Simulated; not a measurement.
# CdBr2 (R-3m): the host for defect calculations

Aim: the runs on the perfect crystal CdBr2 (R-3m) that a defect calculation needs first.

Program: an electronic-structure code. Level of theory: plane-wave PAW DFT, PBEsol; relaxation of the defect-free supercell from random displacements, a test of the host's stability. Results are calculated unless marked as measured.

## (1) Set-up

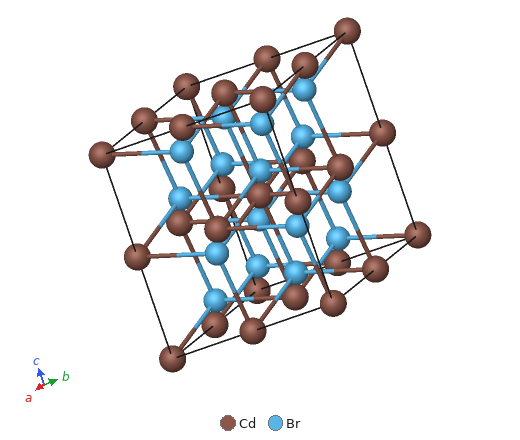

Start, viewed slightly off an axis; cadmium brown, bromine blue. Bonds to atoms that aren't drawn are left out. Some periodic images of atoms are drawn too.

## (2) Defect free supercell relaxed from displaced atoms

The input displaces the atoms at random before the relaxation, so that it can leave a symmetric saddle if there is one.

File pristine.rattled/input.yaml:

```yaml
crystal:
  lattice:
    - [3.9732805162, 2.2939745422, 12.9969264762]
    - [-3.9732805162, 2.2939745422, 12.9969264762]
    - [0.0, -4.5879491846, 12.9969264586]
  atoms:
    - { symbol: Cd, position: [0.0, 0.0, 0.0] }
    - { symbol: Br, position: [0.3731256668, 0.3731256668, 0.3731256668] }
    - { symbol: Br, position: [0.1268743332, 0.1268743332, 0.1268743332] }
    - { symbol: Cd, position: [0.0, 0.0, 0.5] }
    - { symbol: Br, position: [0.3731256668, 0.3731256668, 0.8731256668] }
    - { symbol: Br, position: [0.1268743332, 0.1268743332, 0.6268743332] }
    - { symbol: Cd, position: [0.0, 0.5, 0.0] }
    - { symbol: Br, position: [0.3731256668, 0.8731256668, 0.3731256668] }
    - { symbol: Br, position: [0.1268743332, 0.6268743332, 0.1268743332] }
    - { symbol: Cd, position: [0.0, 0.5, 0.5] }
    - { symbol: Br, position: [0.3731256668, 0.8731256668, 0.8731256668] }
    - { symbol: Br, position: [0.1268743332, 0.6268743332, 0.6268743332] }
    - { symbol: Cd, position: [0.5, 0.0, 0.0] }
    - { symbol: Br, position: [0.8731256668, 0.3731256668, 0.3731256668] }
    - { symbol: Br, position: [0.6268743332, 0.1268743332, 0.1268743332] }
    - { symbol: Cd, position: [0.5, 0.0, 0.5] }
    - { symbol: Br, position: [0.8731256668, 0.3731256668, 0.8731256668] }
    - { symbol: Br, position: [0.6268743332, 0.1268743332, 0.6268743332] }
    - { symbol: Cd, position: [0.5, 0.5, 0.0] }
    - { symbol: Br, position: [0.8731256668, 0.8731256668, 0.3731256668] }
    - { symbol: Br, position: [0.6268743332, 0.6268743332, 0.1268743332] }
    - { symbol: Cd, position: [0.5, 0.5, 0.5] }
    - { symbol: Br, position: [0.8731256668, 0.8731256668, 0.8731256668] }
    - { symbol: Br, position: [0.6268743332, 0.6268743332, 0.6268743332] }
basis:
  ecutwfc: 420
  xc_grid: 2
hamiltonian:
  xc: pbesol
kpoints:
  mp_grid: { grid: [1, 1, 1] }
scf:
  occupations: { method: fermi_dirac, width: 0.01 }
  max_iter: 100
  lower_state_search: "off"
output:
  forces: true
relax:
  f_tol: 0.015
  max_steps: 120
  random_displacement: { amplitude: 0.06, seed: 61 }
checkpoint:
  write: "../pristine.rattled.run"
  compress: false
  write_wavefunctions: false
  write_every: 100000
```

The run is started by

```bash
$ dft run input.yaml --threads 8 --pin off --max-ram 15073MiB --backend cpu --events-out ev --progress --plain --runs-dir out
```

Numbers of over 12 decimals in the logs are rounded to 6 here.

What it wrote:

```text
[... repeated set-up lines and file paths are left out, and long positions are rounded to six places ...]
basis.fft_grid_basis auto: the FFT boxes are laid along the combinations [[1, 0, -1], [0, 1, -1], [0, 0, 1]] of the cell's own vectors, 7.947, 7.947 and 13.783 Å long. The dense box has 54×54×96 points. [...]
Engine: dft, aarch64-unknown-linux-gnu
Pseudopotentials: kind: paw
Pseudopotential: Cd, paw, valence charge 20, recommended cutoff 420 eV (normal), Cd.paw
Pseudopotential: Br, paw, valence charge 7, recommended cutoff 420 eV (normal), Br.paw
Functional definition: PBEsol
  exchange = pbesol_x
  correlation = pbesol_c
Crystal: 24 atoms, lattice volume = 710.771 Å³
Basis set: ecut = 420 eV, 13825 PW (Γ), FFT grids on a1−a3, a2−a3, a3, exchange–correlation on 108×108×192 points (8 copies of the dense FFT grid, shifted against one another)
Bands: 164, of which v1, the nominal top of the filled ones, is band 136 counted from 1 (135 counted from 0)
Symmetry: 1 space group operations
k-points: 1
Non-local potential: Cd, projectors of the file, l = 0: 3, l = 1: 2, l = 2: 2, l = 3: 1
Non-local potential: Br, projectors of the file, l = 0: 2, l = 1: 2, l = 2: 2
PAW form: soft (Blöchl's): semilocal exchange-correlation on the pseudo side does not see the compensation charge
PAW frozen core: Cd, regenerated for the run's functional, and the local potential with it (the file was generated under x = pbe(κ = 0.804, μ = 0.219515), c = pbe(β = 0.066725))
PAW frozen core: Br, regenerated for the run's functional, and the local potential with it (the file was generated under x = pbe(κ = 0.804, μ = 0.219515), c = pbe(β = 0.066725))
PAW one-centre angular grid: Cd, 590 points (default); XC on 64 Gauss nodes
PAW one-centre angular grid: Br, 110 points (default); XC on 64 Gauss nodes
Initial density: superposition of atomic densities (neutral atoms: chi_scale 0, normalization atom), corrected by the library's trained network
Initial wavefunctions: pseudopotential atomic-orbital guess
Functional: x = pbesol(κ = 0.804, μ = 0.123457), c = pbesol(β = 0.046)
SCF iter   1: F=—  HF=-109270.839571 eV  |F-HF|=—  |Δ(HF+E_count)|=         —  Δρ=5.17e-3  dr2=2.23e-1  ethr=1.77e-3  ⟨swp⟩=8.0  Hψ=672  notcnv=0  defer=15
preconditioner: auto → Resta (q_TF=auto, 2.325 Å⁻¹)  ε∞=4.1  [insulator: Δε(μ)=2.748 eV  Ē_g=11.447 eV  σ=0.010 eV  W_gap=1.00  n_scr=140 (ndim 8)  ℏωp=20.1 eV  f_vac=0.125  D(μ)=0.00/eV (n_scr^D=0)  ε∞_Penn≈4.1]
SCF iter   2: F=—  HF=-109270.790314 eV  |F-HF|=—  |Δ(HF+E_count)|=   4.93e-2  Δρ=2.25e-3  dr2=4.75e-2  ethr=8.19e-5  ⟨swp⟩=2.0  Hψ=288  notcnv=0  defer=20
SCF iter   3: F=—  HF=-109270.788665 eV  |F-HF|=—  |Δ(HF+E_count)|=   1.65e-3  Δρ=7.34e-4  dr2=6.76e-3  ethr=1.75e-5  ⟨swp⟩=2.0  Hψ=253  notcnv=0  defer=20
SCF iter   4: F=—  HF=-109270.792142 eV  |F-HF|=—  |Δ(HF+E_count)|=   3.48e-3  Δρ=2.24e-4  dr2=5.70e-4  ethr=2.49e-6  ⟨swp⟩=3.0  Hψ=256  notcnv=0  defer=20
SCF iter   5: F=—  HF=-109270.793920 eV  |F-HF|=—  |Δ(HF+E_count)|=   1.78e-3  Δρ=8.16e-5  dr2=5.21e-5  ethr=2.10e-7  ⟨swp⟩=2.0  Hψ=256  notcnv=0  defer=20
SCF iter   6: F=—  HF=-109270.794052 eV  |F-HF|=—  |Δ(HF+E_count)|=   1.32e-4  Δρ=1.68e-5  dr2=3.49e-6  ethr=2.07e-9  ⟨swp⟩=3.0  Hψ=683  notcnv=0
SCF iter   7: F=-109270.794068 eV  HF=-109270.794067 eV  |F-HF|=9.88e-7  |Δ(HF+E_count)|=   1.46e-5  Δρ=7.24e-6  dr2=4.51e-7  ethr=1.28e-9  ⟨swp⟩=2.0  Hψ=536  notcnv=0
SCF 1 converged in 7 iterations: F = -109270.794068 eV  dr2 = 4.51e-7
  greatest PAW one-centre occupation: 1.000 electrons in one spin orbital (limit 2), on the Cd atom at site 18 (counted from 0), in its partial waves of l = 0
relax step   1: F+E_penalty+E_count = -109270.79406774 eV  Δ(F+E_penalty+E_count) = +0.000e0 eV  max|allowed force component| = 4.455e-1 eV/Å  Δτ_max = 0.0000 Å  (7 SCF iters, dr2 threshold 5.63e-6 eV, accepted)
[... the SCF cycles and remarks between the steps are left out from here to the last step ...]
relax step   2: F+E_penalty+E_count = -109270.87186242 eV  Δ(F+E_penalty+E_count) = -7.779e-2 eV  max|allowed force component| = 2.469e-1 eV/Å  Δτ_max = 0.1122 Å  (6 SCF iters, dr2 threshold 1.24e-5 eV, accepted)
relax step   3: F+E_penalty+E_count = -109270.95530661 eV  Δ(F+E_penalty+E_count) = -8.344e-2 eV  max|allowed force component| = 1.060e-2 eV/Å  Δτ_max = 0.0883 Å  (6 SCF iters, dr2 threshold 3.81e-6 eV, accepted)
iter 1 solved again at ethr=8.43e-10 eV; its pass at ethr=3.10e-3 eV (dr2=2.29e-6 eV) is discarded
SCF iter   1: F=—  HF=-109270.955252 eV  |F-HF|=—  |Δ(HF+E_count)|=         —  Δρ=1.76e-5  dr2=2.30e-6  ethr=8.43e-10  ⟨swp⟩=1.0  Hψ=406  notcnv=0  defer=20
SCF iter   2: F=—  HF=-109270.955307 eV  |F-HF|=—  |Δ(HF+E_count)|=   5.47e-5  Δρ=6.04e-6  dr2=6.16e-7  ethr=8.43e-10  ⟨swp⟩=2.0  Hψ=252  notcnv=0  defer=20
SCF iter   3: F=—  HF=-109270.955307 eV  |F-HF|=—  |Δ(HF+E_count)|=   5.24e-7  Δρ=3.26e-6  dr2=2.31e-7  ethr=2.27e-10  ⟨swp⟩=2.0  Hψ=174  notcnv=0  defer=20
SCF iter   4: F=-109270.955308 eV  HF=-109270.955308 eV  |F-HF|=4.19e-9  |Δ(HF+E_count)|=   3.24e-7  Δρ=6.95e-7  dr2=4.12e-9  ethr=3.68e-11  ⟨swp⟩=5.0  Hψ=497  notcnv=0
SCF 4 converged in 4 iterations: F = -109270.955308 eV  dr2 = 4.12e-9
relax step   4: F+E_penalty+E_count = -109270.95530763 eV  Δ(F+E_penalty+E_count) = -1.026e-6 eV  max|allowed force component| = 1.065e-2 eV/Å  Δτ_max = 0.0000 Å  (4 SCF iters, accepted)
SCF converged after 4 iterations
Free energy (F): -109270.955308 eV
Harris-Foulkes:  -109270.955308 eV  (|F-HF|=4.19e-9)
Internal energy: -109270.955308 eV  (E = F + TS)
E sigma→0 (E₀):  -109270.955308 eV
Fermi energy:    5.335219 eV
--- Per-component energies (eV) ---
  E_band       = -4625.764801
  E_kinetic    = 6191.944032
  E_local      = -43095.889876  (includes V_loc(G=0)·N_el)
  E_nonlocal   = 1438.286147
  E_hartree    = 19395.496984
  E_xc         = -5587.068507
  E_vxc        = -3427.433943  (∫ρ·V_xc dr)
  E_paw        = -67369.371115  (= ΣΔE_a)
  E_vpaw       = -4523.663226  (= ΣTr[D̂ρ^β])
  E_aug_tail   = 0.000094  (compensation charges beyond the density's cutoff)
  E_ewald      = -20248.565070
  E_core_change = 4.212003  (= ΣΔE_core)
  E_smearing   = -0.000000  (= −TS)
  E_closure    = 0.000000  (closes the sum)
  Σ components = -109270.955308   (vs F -109270.955308, Δ=0.00e0)
--- Forces (eV/Å), atoms counted from 1 ---
  atom   1  Cd    -0.00283219     0.00105843    -0.00099713
  atom   2  Br     0.00703609     0.00559251    -0.00215333
  atom   3  Br     0.00003059    -0.00360097     0.00825060
  atom   4  Cd    -0.00205126     0.00034333     0.00114798
  atom   5  Br    -0.00455369    -0.00269855    -0.00186018
  atom   6  Br     0.00236762    -0.00681509     0.00556645
  atom   7  Cd     0.00167221    -0.00099122    -0.00607767
  atom   8  Br    -0.00351791     0.00125249    -0.01064590
  atom   9  Br     0.00353740     0.00532861     0.00975439
  atom  10  Cd    -0.00101205     0.00101833    -0.00387618
  atom  11  Br     0.00766983     0.00066970    -0.00005294
  atom  12  Br    -0.00231876     0.00158801     0.00845172
  atom  13  Cd    -0.00031664     0.00279854     0.00463792
  atom  14  Br     0.00380963     0.00667028    -0.00587049
  atom  15  Br    -0.00205837     0.00144216     0.00653443
  atom  16  Cd    -0.00386343     0.00040836    -0.00356211
  atom  17  Br     0.00470709    -0.00407067    -0.00478752
  atom  18  Br    -0.00179248    -0.00236429     0.00630747
  atom  19  Cd     0.00004612    -0.00236671    -0.00274337
  atom  20  Br     0.00556965     0.00381046    -0.00643349
  atom  21  Br    -0.00868761    -0.00019519     0.00134473
  atom  22  Cd     0.00290286    -0.00545414     0.00300584
  atom  23  Br    -0.00025913    -0.00237525    -0.00847231
  atom  24  Br    -0.00609252    -0.00104940     0.00253451
  max |Σ_I F_I| component: 6.92e-6 eV/Å
--- Relaxed structure (4 steps of the walk, 4 accepted, 0 SCFs on fresh bases) ---
  F+E_penalty+E_count = -109270.95530763 eV   max|allowed force component| = 1.065e-2 eV/Å
  atoms:
    - { symbol: Cd, position: [-0.005494, 0.004246, 0.001023] }
    - { symbol: Br, position: [0.366846, 0.379219, 0.372920] }
    - { symbol: Br, position: [0.133268, 0.126762, 0.120996] }
    - { symbol: Cd, position: [0.005427, -0.003186, 0.497568] }
    - { symbol: Br, position: [0.381986, 0.369656, 0.867003] }
    - { symbol: Br, position: [0.123057, 0.131899, 0.626165] }
    - { symbol: Cd, position: [0.005802, 0.496994, -0.002300] }
    - { symbol: Br, position: [0.375328, 0.872520, 0.370950] }
    - { symbol: Br, position: [0.120594, 0.632938, 0.127305] }
    - { symbol: Cd, position: [-0.005150, 0.504330, 0.501074] }
    - { symbol: Br, position: [0.367463, 0.877896, 0.873232] }
    - { symbol: Br, position: [0.131582, 0.624100, 0.625236] }
    - { symbol: Cd, position: [0.505617, -0.003541, -0.002456] }
    - { symbol: Br, position: [0.878395, 0.369603, 0.370843] }
    - { symbol: Br, position: [0.621333, 0.130403, 0.129212] }
    - { symbol: Cd, position: [0.495061, 0.003968, 0.501046] }
    - { symbol: Br, position: [0.868073, 0.375696, 0.875144] }
    - { symbol: Br, position: [0.635644, 0.120928, 0.624090] }
    - { symbol: Cd, position: [0.494477, 0.504136, 0.001296] }
    - { symbol: Br, position: [0.866680, 0.877140, 0.375327] }
    - { symbol: Br, position: [0.630199, 0.623145, 0.127657] }
    - { symbol: Cd, position: [0.505212, 0.497017, 0.497326] }
    - { symbol: Br, position: [0.877781, 0.867476, 0.873838] }
    - { symbol: Br, position: [0.622885, 0.628866, 0.629490] }
```

Elapsed: 9 s, on 8 threads of Arm Neoverse N1, shared host; peak memory 0.74 GiB; 54 s of CPU time.

Relaxation path:

| step | energy less that of the first step (eV) | largest force component (eV/Å) |
| --- | --- | --- |
| 1 | 0.0000 | 0.4455 |
| 2 | -0.0778 | 0.2469 |
| 3 | -0.1612 | 0.0106 |
| 4 | -0.1612 | 0.0106 |

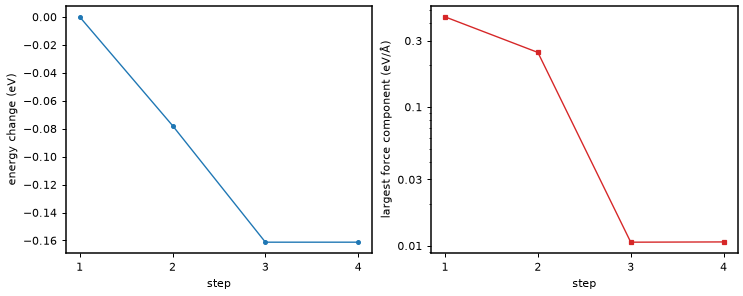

Energy and largest force along the relaxation.

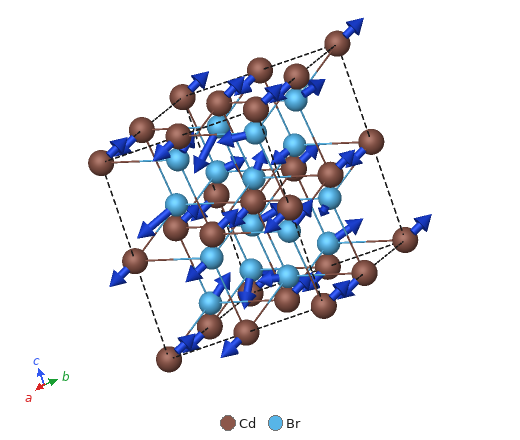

Displacements in the relaxation from the typed sites, exaggerated, the mean shift taken out; the longest in the cell stands for 0.06 Å. Bonds to atoms that aren't drawn are left out. Some periodic images of atoms are drawn too.

The atoms that moved most (Å, from the sites as typed, ahead of the random displacement, the mean shift of all atoms taken out):

| atom | dx | dy | dz | length |
| --- | --- | --- | --- | --- |
| Br5 | 0.051 | 0.036 | -0.009 | 0.063 |
| Br18 | 0.060 | 0.015 | 0.001 | 0.062 |
| Br9 | -0.047 | -0.007 | 0.004 | 0.048 |
| Br2 | -0.047 | -0.004 | -0.004 | 0.048 |
| Br3 | 0.028 | 0.037 | 0.006 | 0.046 |
| Br20 | -0.040 | -0.020 | -0.002 | 0.045 |
| Br23 | 0.043 | -0.010 | -0.003 | 0.044 |
| Br11 | -0.040 | -0.007 | -0.009 | 0.041 |

Final coordinates:

```xyz
24
Lattice="3.9733 2.2940 12.9969 -3.9733 2.2940 12.9969 0.0000 -4.5879 12.9969" Properties=species:S:1:pos:R:3 pbc="T T T"
Cd   -0.0387   -0.0076   -0.0029
Br   -0.0492    0.0005   14.5434
Br    0.0258    0.0414    4.9522
Cd    0.0342   -2.2777    6.4960
Br    0.0490   -2.2535   21.0374
Br   -0.0351   -2.2880   11.4519
Cd   -1.9516    1.1640    6.5049
Br   -1.9755    1.1606   21.0394
Br   -2.0357    1.1445   11.4482
Cd   -2.0243   -1.1538   13.0002
Br   -2.0281   -1.1495   27.5352
Br   -1.9569   -1.1350   17.9477
Cd    2.0230    1.1630    6.4935
Br    2.0216    1.1615   21.0400
Br    1.9506    1.1316   11.4496
Cd    1.9512   -1.1540   12.9979
Br    1.9564   -1.1619   27.5394
Br    2.0451   -1.1277   17.9444
Cd   -0.0384    2.2848   12.9958
Br   -0.0416    2.2783   27.5424
Br    0.0280    2.2895   17.9488
Cd    0.0326    0.0174   19.4896
Br    0.0409   -0.0055   34.0402
Br   -0.0238   -0.0166   24.4503
```

The relaxation ends 6.7 meV an atom lower than the displaced start, with a largest force component of 0.011 eV/Å.

## (3) Results

```json
{"symmetric supercell less the displaced and relaxed one": "-0.001 eV"}
```

What this shows: The energy fell by 0.161 eV from the randomly displaced start; against the sites as typed, Br5 ends farthest off, by 0.06 Å, once the mean shift is taken out. The displaced cell ends within 0.01 eV of the symmetric one, so no lower structure shows in this supercell. All at zero temperature.

[Logs are printed without paths, hosts, clocks, repeated set-up lines and the standing remarks that a program may print on its own settings, such as how far it seeks lower states.]

[Hosts, paths, dates, database ids (printed as entryN), source tags and the programs' standing remarks are cut or masked in the printed files.]

[Runs of the host that timed out are not shown.]

[For some hosts the program warned that the k-mesh of the response run may be too coarse for force constants and the static dielectric constant; such warnings are not always shown.]
